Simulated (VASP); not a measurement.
**A VASP study of Mg3Sb2 (PBE): structure first, properties next**

How well does PBE reproduce what experiment finds for Mg3Sb2? The cell is relaxed first, and properties follow on it. The steps: full relaxation (PBE), second relaxation, density, ELF and potential (PBE), band structure (PBE), density of states (PBE), vibrations at Γ (PBE), volume scan with PBE and fit for PBE. The start is a cell from a database of measured crystal structures.

Method: PBE; plane waves and PAW (Mg, Sb), in VASP 6.6.1.

Experimental background.

For Mg3Sb2, trigonal CaAl2Si2-type (crushed Bridgman-grown crystals in quartz capillary under Ar, 299 K), “Chemical bonding origin of the unexpected isotropic physical properties in thermoelectric Mg3Sb2 and related materials” (2018, pmc:6226478) gives, by synchrotron powder XRD, Rietveld refinement: lattice constant a 4.56187 ± 3e-05 Å; lattice constant c 7.22944 ± 6e-05 Å.

The database entry behind the starting cell differs from later determinations by our own check (about 0.5 % long), so it need not match the best structure at ambient conditions.

## 1. Set-up

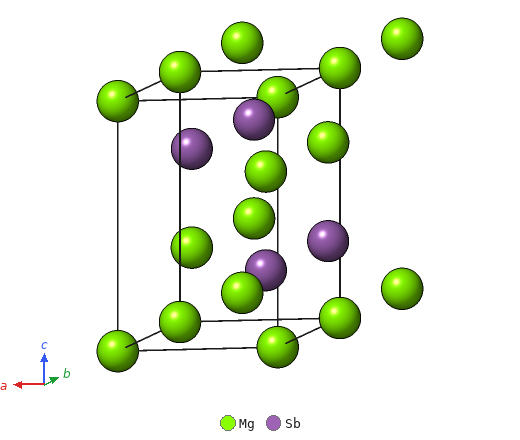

The cell as given, from a free direction (magnesium green, antimony purple). 1×2×1 cells are drawn. Some periodic images of atoms are drawn too.

## 2. Full relaxation (PBE)

Properties are meant for the cell that this level of theory prefers, so cell and atoms are relaxed first (ISIF = 3) until forces and stress are small; EDIFFG sets the threshold. PBE, the usual starting point, adds the gradient of the density.

File INCAR:

```
SYSTEM = Mg3Sb2
PREC = Accurate
ENCUT = 400
EDIFF = 1E-06
NELM = 100
ISMEAR = 1
SIGMA = 0.2
LREAL = .FALSE.
ALGO = Normal
GGA = PE
NBANDS = 14
LORBIT = 11
LWAVE = .FALSE.
LCHARG = .FALSE.
KPAR = 4
IBRION = 2
NSW = 60
ISIF = 3
EDIFFG = -0.01
```

File POSCAR:

```
Mg3Sb2
1.0
    4.5820000000      0.0000000000      0.0000000000
   -2.2910000000      3.9681284001      0.0000000000
    0.0000000000      0.0000000000      7.2440000000
Mg Sb
3 2
Direct
    0.3333333333      0.6666666667      0.6300000000
    0.6666666667      0.3333333333      0.3700000000
    0.0000000000      0.0000000000      0.0000000000
    0.3333333333      0.6666666667      0.2350000000
    0.6666666667      0.3333333333      0.7650000000
```

File KPOINTS:

```
Automatic mesh
0
Gamma
6 6 3
0 0 0
```

The projector-augmented-wave data sets are Mg and Sb (PBE family, release 64).

The run is started by

```bash
$ mpirun -np 4 vasp_std
```

The program printed:

```text
[banner, memory and clock lines left out]
running    4 mpi-ranks, on    1 nodes
 distrk:  each k-point on    1 cores,    4 groups
 distr:  one band on    1 cores,    1 groups

 POSCAR found type information on POSCAR MgSb
 POSCAR found :  2 types and       5 ions
 LDA part: xc-table for (Slater+PW92), standard interpolation
 POSCAR, INCAR and KPOINTS ok, starting setup
 FFT: planning ... GRIDC
 FFT: planning ... GRID_SOFT
 FFT: planning ... GRID
 WAVECAR not read
 entering main loop
       N       E                     dE             d eps       ncg     rms          rms(c)
DAV:   1     0.379669580665E+02    0.37967E+02   -0.44701E+03   476   0.699E+02
DAV:   2    -0.118989143425E+02   -0.49866E+02   -0.45449E+02   582   0.112E+02
DAV:   3    -0.151421487962E+02   -0.32432E+01   -0.30594E+01   672   0.288E+01
DAV:   4    -0.151992534447E+02   -0.57105E-01   -0.57057E-01   560   0.408E+00
DAV:   5    -0.152000280246E+02   -0.77458E-03   -0.77453E-03   656   0.609E-01    0.446E+00
DAV:   6    -0.146863642231E+02    0.51366E+00   -0.61345E-01   566   0.333E+00    0.272E+00
DAV:   7    -0.145785323346E+02    0.10783E+00   -0.45398E-01   596   0.296E+00    0.105E+00
DAV:   8    -0.145777643774E+02    0.76796E-03   -0.28815E-02   512   0.916E-01    0.140E-01
DAV:   9    -0.145775539906E+02    0.21039E-03   -0.82854E-04   632   0.178E-01    0.344E-02
DAV:  10    -0.145776370070E+02   -0.83016E-04   -0.19818E-04   554   0.729E-02    0.210E-02
DAV:  11    -0.145776274730E+02    0.95340E-05   -0.41686E-05   596   0.285E-02    0.395E-03
DAV:  12    -0.145776290711E+02   -0.15981E-05   -0.40842E-06   518   0.113E-02    0.357E-03
DAV:  13    -0.145776290271E+02    0.43955E-07   -0.47535E-08   358   0.148E-03
   1 F= -.14577629E+02 E0= -.14578444E+02  d E =-.145776E+02
 curvature:   0.00 expect dE= 0.000E+00 dE for cont linesearch  0.000E+00
 trial: gam= 0.00000 g(F)=  0.250E-01 g(S)=  0.202E-01 ort = 0.000E+00 (trialstep = 0.100E+01)
 search vector abs. value=  0.452E-01
 bond charge predicted
       N       E                     dE             d eps       ncg     rms          rms(c)
DAV:   1    -0.146152113930E+02   -0.37582E-01   -0.52824E-01   554   0.394E+00    0.410E-01
DAV:   2    -0.146068551334E+02    0.83563E-02   -0.37556E-02   536   0.108E+00    0.304E-01
DAV:   3    -0.146038966556E+02    0.29585E-02   -0.88357E-03   584   0.411E-01    0.747E-02
DAV:   4    -0.146037173552E+02    0.17930E-03   -0.36873E-04   554   0.117E-01    0.438E-02
DAV:   5    -0.146036369465E+02    0.80409E-04   -0.10403E-04   614   0.498E-02    0.213E-02
DAV:   6    -0.146036322669E+02    0.46797E-05   -0.19235E-05   554   0.215E-02    0.716E-03
DAV:   7    -0.146036328590E+02   -0.59219E-06   -0.12755E-06   328   0.620E-03
   2 F= -.14603633E+02 E0= -.14604453E+02  d E =-.260038E-01
[... from here on, the cycles between the ionic steps are left out ...]
   3 F= -.14604496E+02 E0= -.14605339E+02  d E =-.268667E-01
   4 F= -.14611405E+02 E0= -.14612213E+02  d E =-.690939E-02
   5 F= -.14614532E+02 E0= -.14615316E+02  d E =-.100359E-01
   6 F= -.14615775E+02 E0= -.14616513E+02  d E =-.124356E-02
   7 F= -.14615878E+02 E0= -.14616596E+02  d E =-.134653E-02
   8 F= -.14615880E+02 E0= -.14616599E+02  d E =-.134805E-02
   9 F= -.14615879E+02 E0= -.14616600E+02  d E =-.134763E-02
 curvature:  -2.40 expect dE=-0.128E-03 dE for cont linesearch -0.423E-06
 ZBRENT: accuracy reached
 trial: gam=-0.00490 g(F)=  0.153E-04 g(S)=  0.380E-04 ort = 0.189E-04 (trialstep = 0.141E+01)
 search vector abs. value=  0.532E-04
 bond charge predicted
       N       E                     dE             d eps       ncg     rms          rms(c)
DAV:   1    -0.146159541399E+02   -0.74706E-04   -0.12689E-03   560   0.185E-01    0.213E-02
DAV:   2    -0.146159287306E+02    0.25409E-04   -0.80222E-05   542   0.525E-02    0.147E-02
DAV:   3    -0.146159210007E+02    0.77299E-05   -0.23978E-05   602   0.220E-02    0.351E-03
DAV:   4    -0.146159211175E+02   -0.11677E-06   -0.12496E-06   320   0.697E-03
  10 F= -.14615921E+02 E0= -.14616631E+02  d E =-.418423E-04
 trial-energy change:   -0.000042  1 .order   -0.000039   -0.000075   -0.000003
 step:   1.4588(harm=  1.4588)  dis= 0.00080  next Energy=   -14.615918 (dE=-0.389E-04)
 reached required accuracy - stopping structural energy minimisation
```

Elapsed: 25 s, on 4 MPI ranks of Intel Xeon Platinum 8488C (Sapphire Rapids), shared host; peak memory 0.83 GiB.

Lines that name or quote the potential files are left out of all logs, and their timing lines are given in words.

OUTCAR, selected parts (step 2):

```text
ion  position               nearest neighbor table
   1  0.333  0.667  0.630-   5 2.82   5 2.82   5 2.82   4 2.86   2 3.25   2 3.25   2 3.25
   2  0.667  0.333  0.370-   4 2.82   4 2.82   4 2.82   5 2.86   1 3.25   1 3.25   1 3.25
   3  0.000  0.000  0.000-   4 3.15   5 3.15   4 3.15   5 3.15   5 3.15   4 3.15
   4  0.333  0.667  0.235-   2 2.82   2 2.82   2 2.82   1 2.86   3 3.15   3 3.15   3 3.15
   5  0.667  0.333  0.765-   1 2.82   1 2.82   1 2.82   2 2.86   3 3.15   3 3.15   3 3.15

  LATTYP: Found a hexagonal cell.
 ALAT       =     4.5820000000
 C/A-ratio  =     1.5809690092

 Subroutine GETGRP returns: Found 12 space group operations
 (whereof 12 operations were pure point group operations)

The static configuration has the point symmetry D_3d.

 Found     17 irreducible k-points:

   k-points           NKPTS =     17   k-points in BZ     NKDIM =     17   number of bands    NBANDS=     14

   dimension x,y,z NGX =    30 NGY =   30 NGZ =   48
   dimension x,y,z NGXF=    60 NGYF=   60 NGZF=   96

   ENCUT  =  400.0 eV  29.40 Ry    5.42 a.u.   7.47  7.47 11.81*2*pi/ulx,y,z

   NELECT =      16.0000    total number of electrons

 k-points in reciprocal lattice and weights: Automatic mesh
   0.00000000  0.00000000  0.00000000       0.009
   0.16666667  0.00000000  0.00000000       0.056
   0.33333333  0.00000000  0.00000000       0.056
   0.50000000 -0.00000000  0.00000000       0.028
   0.16666667  0.16666667  0.00000000       0.056
   0.33333333  0.16666667  0.00000000       0.111
   0.33333333  0.33333333  0.00000000       0.019
   0.00000000  0.00000000  0.33333333       0.019
   0.16666667  0.00000000  0.33333333       0.056
[...]
-0.16666667  0.50000000  0.33333333       0.111
   0.33333333  0.33333333  0.33333333       0.037

 average (electrostatic) potential at core
       1 -37.8430       2 -37.8430       3 -38.5416       4 -87.5925       5 -87.5925

 E-fermi :   4.4133

 k-point     1 :       0.0000    0.0000    0.0000
  band No.  band energies     occupation
    ...
      4       3.2744      2.00000
      5       3.2744      2.00000
      6       3.9662      2.00695
      7       3.9662      2.00695
      8       4.3552      1.46934
      9       5.3630     -0.00000
     10       5.5340     -0.00000
     11       7.3822     -0.00000
     12       7.3822     -0.00000
     13       8.1686     -0.00000
    ...

 k-point     2 :       0.1667    0.0000    0.0000
  band No.  band energies     occupation
    ...
      4       1.8921      2.00000
      5       2.6713      2.00000
      6       2.8320      2.00000
      7       3.9186      2.00261
      8       4.0808      2.04041
      9       5.9719     -0.00000
     10       6.4786     -0.00000
     11       7.2397     -0.00000
     12       7.6863     -0.00000
     13       7.6871     -0.00000
    ...

 k-point     3 :       0.3333    0.0000    0.0000
  band No.  band energies     occupation
    ...
      4       0.4982      2.00000
      5       1.2468      2.00000
      6       2.2899      2.00000
      7       3.1115      2.00000
      8       3.6268      2.00000
      9       5.0360     -0.00010
     10       6.4342     -0.00000
     11       6.7831     -0.00000
     12       7.3376     -0.00000
     13       8.4785      0.00000
    ...

  Total        0.0216436      0.0216436      0.0002777      0.0000000      0.0000000     -0.0000000
  in kB        0.2606178      0.2606178      0.0033443      0.0000000      0.0000000     -0.0000000
  external PRESSURE =       0.1748600 kB  Pullay stress =       0.0000000 kB

  energy-cutoff  :      400.00
  volume of cell :      133.06
      direct lattice vectors                 reciprocal lattice vectors
     4.595681395  0.000000000 -0.000000000     0.217595589  0.125628872  0.000000000
    -2.297840698  3.979976836 -0.000000000    -0.000000000  0.251257744 -0.000000000
    -0.000000000  0.000000000  7.274546546     0.000000000  0.000000000  0.137465613

 POSITION                                       TOTAL-FORCE (eV/Angst)
 -----------------------------------------------------------------------------------
     -0.00000      2.65332      4.59932         0.000000      0.000000     -0.002195
      2.29784      1.32666      2.67523        -0.000000     -0.000000      0.002195
      4.59568      0.00000      7.27455         0.000000      0.000000      0.000000
     -0.00000      2.65332      1.64084        -0.000000      0.000000      0.002523
      2.29784      1.32666      5.63371         0.000000     -0.000000     -0.002523
 -----------------------------------------------------------------------------------
    total drift:                               -0.000000      0.000000     -0.000000

  FREE ENERGIE OF THE ION-ELECTRON SYSTEM (eV)
  ---------------------------------------------------
  free  energy   TOTEN  =       -14.6159211175 eV

  energy  without entropy=      -14.6180493212  energy(sigma->0) =      -14.61663052

 reached required accuracy - stopping structural energy minimisation

 total charge
# of ion       s       p       d       tot
------------------------------------------
    1        0.182   0.130   0.022   0.334
    2        0.182   0.130   0.022   0.334
    3        0.150   0.097   0.018   0.265
    4        1.119   1.407   0.011   2.538
    5        1.119   1.407   0.011   2.538
--------------------------------------------------
tot          2.752   3.172   0.086   6.010

[... 3 further parts left out ...]
```

The gap is read on the k-mesh alone, so it is an upper bound where the band edges lie off the mesh. The gap is under twice the smearing width, so the edge states are partly filled and the run can't tell a small gap from a semimetal. Methfessel-Paxton smearing is not meant for a cell with a gap. The run keeps the 12 symmetry operations of its start, so it cannot find a distortion of lower symmetry.

Relaxation path:

| step | energy less that of the first step (eV) | largest force (eV/Å) | pressure (GPa) | volume (Å³) |
| --- | --- | --- | --- | --- |
| 1 | 0.0000 | 0.4859 | 0.94 | 131.71 |
| 2 | -0.0260 | 0.2376 | -0.24 | 134.69 |
| 3 | -0.0269 | 0.1872 | -0.49 | 135.37 |
| 4 | -0.0338 | 0.1208 | -0.23 | 134.29 |
| 5 | -0.0369 | 0.0339 | 0.12 | 132.92 |
| 6 | -0.0381 | 0.0101 | 0.01 | 133.12 |
| 7 | -0.0382 | 0.0133 | -0.04 | 133.20 |
| 8 | -0.0383 | 0.0119 | -0.03 | 133.19 |
| 9 | -0.0382 | 0.0109 | -0.03 | 133.19 |
| 10 | -0.0383 | 0.0025 | 0.02 | 133.06 |

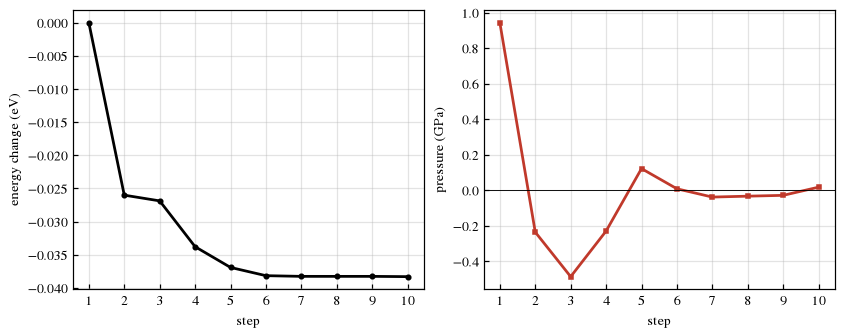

Energy and pressure along the relaxation.

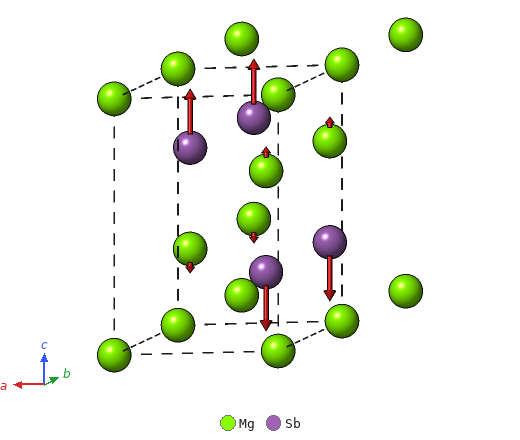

Displacements in the relaxation, exaggerated, measured against the changing cell; the longest in the cell stands for 0.07 Å. 1×2×1 cells are drawn. Some periodic images of atoms are drawn too.

| conventional cell, symmetrised | before | after | change |
| --- | --- | --- | --- |
| a (Å) | 4.582 | 4.596 | +0.3 % |
| b (Å) | 4.582 | 4.596 | +0.3 % |
| c (Å) | 7.244 | 7.275 | +0.4 % |
| volume (Å³/atom) | 26.34 | 26.61 | +1.0 % |

The atoms that moved most (Å, as changes of fractional coordinates times the final cell):

| atom | dx | dy | dz | length |
| --- | --- | --- | --- | --- |
| Sb4 | 0.000 | 0.000 | -0.069 | 0.069 |
| Sb5 | 0.000 | 0.000 | 0.069 | 0.069 |
| Mg1 | 0.000 | 0.000 | 0.016 | 0.016 |
| Mg2 | 0.000 | 0.000 | -0.016 | 0.016 |

The relaxed structure:

```xyz
5
Lattice="4.5957 0.0000 0.0000 -2.2978 3.9800 0.0000 0.0000 0.0000 7.2745" Properties=species:S:1:pos:R:3 pbc="T T T"
Mg    0.0000    2.6533    4.5993
Mg    2.2978    1.3267    2.6752
Mg    0.0000    0.0000    0.0000
Sb    0.0000    2.6533    1.6408
Sb    2.2978    1.3267    5.6337
```

A gap read on the k-mesh alone can miss the band edges.

Numbers from this step:

```yaml
electrons: 16
bands: 14
irreducible_k_points: 17
symmetry_operations: 12
free_energy_toten: -14.62 eV
energy_at_zero_smearing: -14.62 eV
fermi_energy: 4.413 eV
pressure: 0.01749 GPa
metallic: no
valence_top_at_k: 0, 0, 0
conduction_bottom_at_k: 0.5, 0, 0.3333
least_direct_gap_at_k: 0, 0, 0
scf_cycles_over_all_ionic_steps: 55
gap_on_the_k_mesh: 0.1992 eV
least_direct_gap_on_the_k_mesh: 1.008 eV
```

It ends with a largest force of 0.003 eV/Å and a pressure of 0.02 GPa. The volume lies +1.0 % from that of the database's start.

## 3. Second relaxation

A relaxation keeps the plane waves of the cell it began with, so it is repeated from the new cell, on a basis made for it.

INCAR is that of step 2.

File POSCAR:

```
Mg3Sb2
1.0
    4.5956813951      0.0000000000      0.0000000000
   -2.2978406976      3.9799768358      0.0000000000
    0.0000000000      0.0000000000      7.2745465462
Mg Sb
3 2
Direct
    0.3333333333      0.6666666667      0.6322484047
    0.6666666667      0.3333333333      0.3677515953
    0.0000000000      0.0000000000      0.0000000000
    0.3333333333      0.6666666667      0.2255590137
    0.6666666667      0.3333333333      0.7744409863
```

KPOINTS is that of step 2.

The run is started by

```bash
$ mpirun -np 4 vasp_std
```

The program printed:

```text
[... set-up lines as in an earlier step ...]
 entering main loop
       N       E                     dE             d eps       ncg     rms          rms(c)
DAV:   1     0.378037969371E+02    0.37804E+02   -0.45579E+03   476   0.706E+02
DAV:   2    -0.122550219054E+02   -0.50059E+02   -0.44722E+02   600   0.108E+02
DAV:   3    -0.151803787809E+02   -0.29254E+01   -0.28943E+01   644   0.286E+01
DAV:   4    -0.152196991954E+02   -0.39320E-01   -0.39315E-01   548   0.390E+00
DAV:   5    -0.152203684962E+02   -0.66930E-03   -0.66927E-03   650   0.585E-01    0.437E+00
DAV:   6    -0.147199429051E+02    0.50043E+00   -0.60481E-01   578   0.330E+00    0.265E+00
DAV:   7    -0.146167868256E+02    0.10316E+00   -0.43195E-01   614   0.287E+00    0.104E+00
DAV:   8    -0.146159678894E+02    0.81894E-03   -0.23316E-02   536   0.846E-01    0.560E-02
DAV:   9    -0.146158966380E+02    0.71251E-04   -0.67951E-04   608   0.176E-01    0.382E-02
DAV:  10    -0.146159536088E+02   -0.56971E-04   -0.90344E-05   554   0.561E-02    0.124E-02
DAV:  11    -0.146159716088E+02   -0.18000E-04   -0.27046E-05   506   0.279E-02    0.764E-03
DAV:  12    -0.146159722331E+02   -0.62426E-06   -0.61343E-06   614   0.118E-02
   1 F= -.14615972E+02 E0= -.14616681E+02  d E =-.146160E+02
 curvature:   0.00 expect dE= 0.000E+00 dE for cont linesearch  0.000E+00
 trial: gam= 0.00000 g(F)=  0.115E-05 g(S)=  0.666E-05 ort = 0.000E+00 (trialstep = 0.100E+01)
 search vector abs. value=  0.782E-05
 reached required accuracy - stopping structural energy minimisation
```

Run time: 5.2 s. Hardware: 4 MPI ranks; peak memory 0.77 GiB; 19 s of CPU time.

OUTCAR, selected parts (step 3):

```text
  LATTYP: Found a hexagonal cell.
 ALAT       =     4.5956813951
 C/A-ratio  =     1.5829092404

The static configuration has the point symmetry D_3d.

 Found     17 irreducible k-points:

   ENCUT  =  400.0 eV  29.40 Ry    5.42 a.u.   7.49  7.49 11.86*2*pi/ulx,y,z

   NELECT =      16.0000    total number of electrons

 E-fermi :   4.4133

 k-point     1 :       0.0000    0.0000    0.0000
  band No.  band energies     occupation
    ...
      4       3.2745      2.00000
      5       3.2745      2.00000
      6       3.9663      2.00697
      7       3.9663      2.00697
      8       4.3556      1.46643
      9       5.3629     -0.00000
     10       5.5339     -0.00000
     11       7.3821     -0.00000
     12       7.3821     -0.00000
     13       8.1686     -0.00000
    ...

 k-point     2 :       0.1667    0.0000    0.0000
  band No.  band energies     occupation
    ...
      4       1.8921      2.00000
      5       2.6713      2.00000
      6       2.8321      2.00000
      7       3.9188      2.00262
      8       4.0811      2.04059
      9       5.9718     -0.00000
     10       6.4786     -0.00000
     11       7.2397     -0.00000
     12       7.6863     -0.00000
     13       7.6870     -0.00000
    ...

  Total        0.0185662      0.0185662      0.0010389     -0.0000000      0.0000000      0.0000000
  in kB        0.2235621      0.2235621      0.0125099     -0.0000000      0.0000000      0.0000000
  external PRESSURE =       0.1532114 kB  Pullay stress =       0.0000000 kB

  energy-cutoff  :      400.00
  volume of cell :      133.06
      direct lattice vectors                 reciprocal lattice vectors
     4.595681395  0.000000000  0.000000000     0.217595589  0.125628872  0.000000000
    -2.297840698  3.979976836  0.000000000     0.000000000  0.251257744  0.000000000
     0.000000000  0.000000000  7.274546546     0.000000000  0.000000000  0.137465613

 POSITION                                       TOTAL-FORCE (eV/Angst)
 -----------------------------------------------------------------------------------
     -0.00000      2.65332      4.59932         0.000000      0.000000     -0.002251
      2.29784      1.32666      2.67523        -0.000000     -0.000000      0.002251
      0.00000      0.00000      0.00000         0.000000      0.000000      0.000000
     -0.00000      2.65332      1.64084         0.000000      0.000000      0.002627
      2.29784      1.32666      5.63371        -0.000000      0.000000     -0.002627
 -----------------------------------------------------------------------------------
    total drift:                               -0.000000      0.000000     -0.000000

  FREE ENERGIE OF THE ION-ELECTRON SYSTEM (eV)
  ---------------------------------------------------
  free  energy   TOTEN  =       -14.6159722331 eV

  energy  without entropy=      -14.6181000058  energy(sigma->0) =      -14.61668149

[... 5 parts as in an earlier step ...]

[... 7 further parts left out ...]
```

Little changed from the start: no atom moved by 0.005 Å and no cell edge by 0.1 %.

This step gave:

- pressure: 0.01532 GPa
- SCF cycles over all ionic steps: 12
- gap on the k-mesh: 0.1987 eV
- least direct gap on the k-mesh: 1.007 eV

It ends with a largest force of 0.003 eV/Å and a pressure of 0.02 GPa. The volume moved by under 0.01 %: the run met its threshold at the first step.

(Part 1 of 5 ends here.)

[Lines on the potential files, build, host, timing and source positions are cut from VASP's logs without a mark.]

[Logs are printed without paths, hosts, clocks, repeated set-up lines and the standing remarks that a program may print on its own settings, such as how far it seeks lower states.]

[Hosts, paths, dates, database ids (printed as entryN), source tags and the programs' standing remarks are cut or masked in the printed files.]

[A measured line is paired with the nearest computed mode of its activity, which favours agreement.]

[In band tables of VASP the shares of atoms and orbitals are scaled to a sum of 1 inside the atoms' spheres.]
